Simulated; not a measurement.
**A series of single points on GaN**

System: GaN (Cm, 4 atoms in the cell).
Method: DFT r2SCAN, scalar-relativistic, plane waves, PAW, no spin polarisation.

The 7 runs differ only in the geometry, by a shift of atoms along one path in a fixed cell. The shift s is measured from run 4: N3 moves along the Cartesian direction (0.71, 0.71, 0.00), and Ga1, Ga2 and N4 with it in fixed proportion. The structure derives from a Materials Project entry.

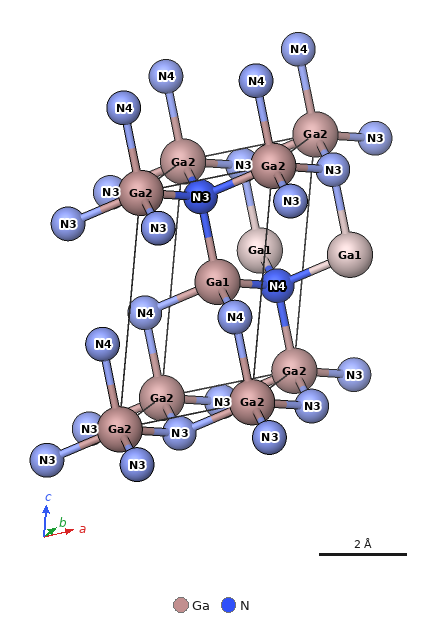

Figure 1. The structure of run 4 (ball-and-stick view of the cell of the calculation, seen slightly off an axis; neighbours outside the cell are drawn fainter; atoms are numbered from 1 in the order of the input). An atom can appear more than once, as a periodic image.

## Input of run 4
```yaml
crystal:
  lattice:
    - [0.0, -2.2535006075, -2.2535006075]
    - [-2.2535006075, 0.0, -2.2535006075]
    - [2.2535006075, 2.2535006075, -4.507001215]
  atoms:
    - { symbol: Ga, position: [0.5035458382, 0.5035458382, 0.4964541618] }
    - { symbol: Ga, position: [0.0035458382, 0.0035458382, -0.0035458382] }
    - { symbol: "N", position: [0.3573497911, 0.3573497911, 0.8926502089] }
    - { symbol: "N", position: [0.8573497911, 0.8573497911, 0.3926502089] }
basis:
  ecutwfc: 500
kpoints:
  mp_grid: { grid: [12, 12, 10] }
hamiltonian:
  xc: r2scan
scf:
  occupations: { method: gaussian, width: 0.05 }
output:
  forces: true
  stress: true
  eigenvalues: true
```

Command:
```bash
dft run input.yaml --threads 2 --pin off --max-ram 5120MiB --backend cpu --events-out ev --progress --plain --runs-dir out
```

Run 2 differs from it as follows:
```diff
-    - { symbol: Ga, position: [0.5035458382, 0.5035458382, 0.4964541618] }
-    - { symbol: Ga, position: [0.0035458382, 0.0035458382, -0.0035458382] }
-    - { symbol: "N", position: [0.3573497911, 0.3573497911, 0.8926502089] }
-    - { symbol: "N", position: [0.8573497911, 0.8573497911, 0.3926502089] }
+    - { symbol: Ga, position: [0.4952722158, 0.4952722158, 0.5047277842] }
+    - { symbol: Ga, position: [-0.0047277842, -0.0047277842, 0.0047277842] }
+    - { symbol: "N", position: [0.3985336118, 0.3985336118, 0.8514663882] }
+    - { symbol: "N", position: [0.8985336118, 0.8985336118, 0.3514663882] }
```

## Results, with one run withheld

```csv
run,shift s of N3 (Å),"free energy per atom, from the lowest run given (meV)",pressure (GPa),gap on the mesh (eV),force along the path (eV/Å)
1,−0.4125,444.71,13.20,1.85,13.169
2,−0.2625,?,?,?,?
3,−0.0750,0.00,−0.97,2.04,−1.364
4,0.0000,51.82,0.72,1.92,−4.200
5,0.0750,159.55,4.20,1.85,−7.363
6,0.1125,236.76,6.66,1.83,−9.133
7,0.1500,331.29,9.65,1.83,−11.060
```

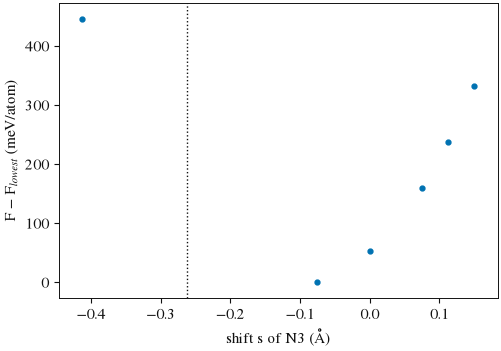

Figure 2. Free energy per atom of the runs given; the dotted line marks run 2.

Fit the runs given and predict run 2.

A cubic polynomial in the coordinate, fitted to the 6 runs given, misses them by at most 1.13 meV per atom. With x = s + 0.0250, it reads F = 27.507 + 797.01 x + 5187.3 x² + 908.66 x³ (meV per atom). At run 2 it gives 118.64 meV per atom, and the run itself gives 98.28. The slope of the fit gives a force −dF/ds of 6.053 eV/Å along the path (summed over the atoms that move), and the printed forces give 5.728 eV/Å. The fit has its minimum at s = −0.1034 Å. The fit misses that run by 20.36 meV per atom. The gap on the mesh lies between 1.83 eV (run 6) and 2.04 eV (run 3); run 2 has 1.87 eV. These are gaps of this functional on this mesh, which can miss the band edges; they aren't the measured gap.

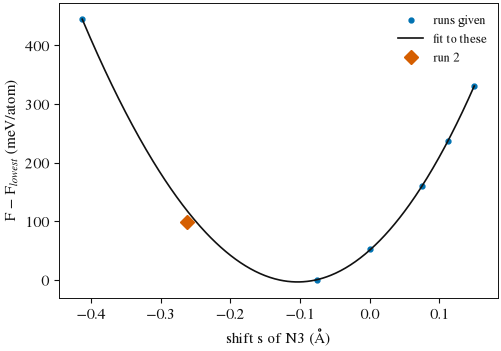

Figure 3. The fit and the withheld run.

## Output, shortened to warnings, some set-up lines, iterations and results (run 2)
```
Basis set: ecut = 500 eV, 1141 PW (Γ), exchange–correlation on 96×96×180 points (64 copies of the dense FFT grid, shifted against one another)
Symmetry: 4 space group operations
k-points: 398 of 1440 (time reversal used)
Initial density: superposition of atomic densities (neutral atoms: chi_scale 0, normalization atom), corrected by the library's trained network
[...]
SCF iter   1: F=—  HF=-8352.264931 eV  |F-HF|=—  |Δ(HF+E_count)|=         —  Δρ=1.24e-2  dr2=2.75e-2  dr2_τ=1.97e-1  ethr=1.77e-3  ⟨swp⟩=5.2  Hψ=35653  notcnv=0
SCF iter   2: F=—  HF=-8352.326359 eV  |F-HF|=—  |Δ(HF+E_count)|=   6.14e-2  Δρ=4.55e-3  dr2=5.70e-3  dr2_τ=2.04e-4  ethr=7.64e-5  ⟨swp⟩=2.0  Hψ=20704  notcnv=0
SCF iter   3: F=—  HF=-8352.326504 eV  |F-HF|=—  |Δ(HF+E_count)|=   1.45e-4  Δρ=3.14e-3  dr2=1.47e-3  dr2_τ=1.17e-4  ethr=1.58e-5  ⟨swp⟩=2.0  Hψ=16691  notcnv=0
SCF iter   4: F=—  HF=-8352.326666 eV  |F-HF|=—  |Δ(HF+E_count)|=   1.62e-4  Δρ=7.42e-4  dr2=2.03e-4  dr2_τ=6.39e-5  ethr=4.08e-6  ⟨swp⟩=3.0  Hψ=15920  notcnv=0
SCF iter   5: F=—  HF=-8352.326642 eV  |F-HF|=—  |Δ(HF+E_count)|=   2.38e-5  Δρ=1.42e-4  dr2=9.00e-6  dr2_τ=5.09e-7  ethr=5.64e-7  ⟨swp⟩=2.0  Hψ=14806  notcnv=0
SCF iter   6: F=—  HF=-8352.326640 eV  |F-HF|=—  |Δ(HF+E_count)|=   2.21e-6  Δρ=9.40e-5  dr2=3.90e-6  dr2_τ=2.22e-7  ethr=2.50e-8  ⟨swp⟩=2.0  Hψ=15614  notcnv=0
SCF iter   7: F=—  HF=-8352.326639 eV  |F-HF|=—  |Δ(HF+E_count)|=   5.12e-7  Δρ=4.66e-5  dr2=9.67e-7  dr2_τ=1.13e-8  ethr=1.08e-8  ⟨swp⟩=1.2  Hψ=9128  notcnv=0
SCF iter   8: F=-8352.326639 eV  HF=-8352.326639 eV  |F-HF|=3.38e-8  |Δ(HF+E_count)|=   1.73e-7  Δρ=1.07e-5  dr2=5.35e-8  dr2_τ=5.48e-10  ethr=2.78e-10  ⟨swp⟩=3.0  Hψ=35373  …
SCF 1 converged in 8 iterations: F = -8352.326639 eV  dr2 = 5.35e-8
SCF converged after 8 iterations
Free energy (F): -8352.326639 eV
Harris-Foulkes:  -8352.326639 eV  (|F-HF|=3.38e-8)
Internal energy: -8352.326639 eV  (E = F + TS)
E sigma→0 (E₀):  -8352.326639 eV
Fermi energy:    10.573218 eV
--- Per-component energies (eV) ---
  E_band       = -34.379108
  E_kinetic    = 494.427195
  E_local      = -3915.854465  (includes V_loc(G=0)·N_el)
  E_nonlocal   = 952.501645
  E_hartree    = 1804.722505
  E_xc         = -243.659326
  E_vxc        = -287.435369  (∫ρ·V_xc dr)
  E_paw        = -4273.812776  (= ΣΔE_a)
  E_vpaw       = -903.184373  (= ΣTr[D̂ρ^β])
  E_aug_tail   = -0.000047  (compensation charges beyond the density's cutoff)
  E_vtau       = 15.725446  (kinetic-family band-sum trace: ∫τ·v_τ [+ j·A + Jᵃ·Aᵃ] dr)
  E_ewald      = -3169.286101
  E_core_change = -1.365269  (= ΣΔE_core)
  E_smearing   = -0.000000  (= −TS)
  E_closure    = -0.000000  (closes the sum)
  Σ components = -8352.326639   (vs F -8352.326639, Δ=0.00e0)
--- Forces (eV/Å), atoms counted from 1 ---
  atom   1  Ga    -1.68625604    -1.68625604     0.90921980
  atom   2  Ga    -1.68625604    -1.68625604     0.90921980
  atom   3  N      1.68627004     1.68627004    -0.90922657
  atom   4  N      1.68627004     1.68627004    -0.90922657
  max |Σ_I F_I| component: 2.80e-5 eV/Å
--- Stress (GPa, compression-positive) ---
        1.400676       4.318907      -7.836319
        4.318907       1.400676      -7.836319
       -7.836316      -7.836316       3.878130
  P = ⅓ Tr σ = 2.2265 GPa (22.265 kbar)
```

Time and hardware: 7 timed runs behind this (r2SCAN single point; inputs of 4 atoms) needed 28 to 41 s of wall time each (median 32 s), on 2 threads of virtual AMD Turin (Zen 5). The hosts were shared with other jobs. The program was a development build.
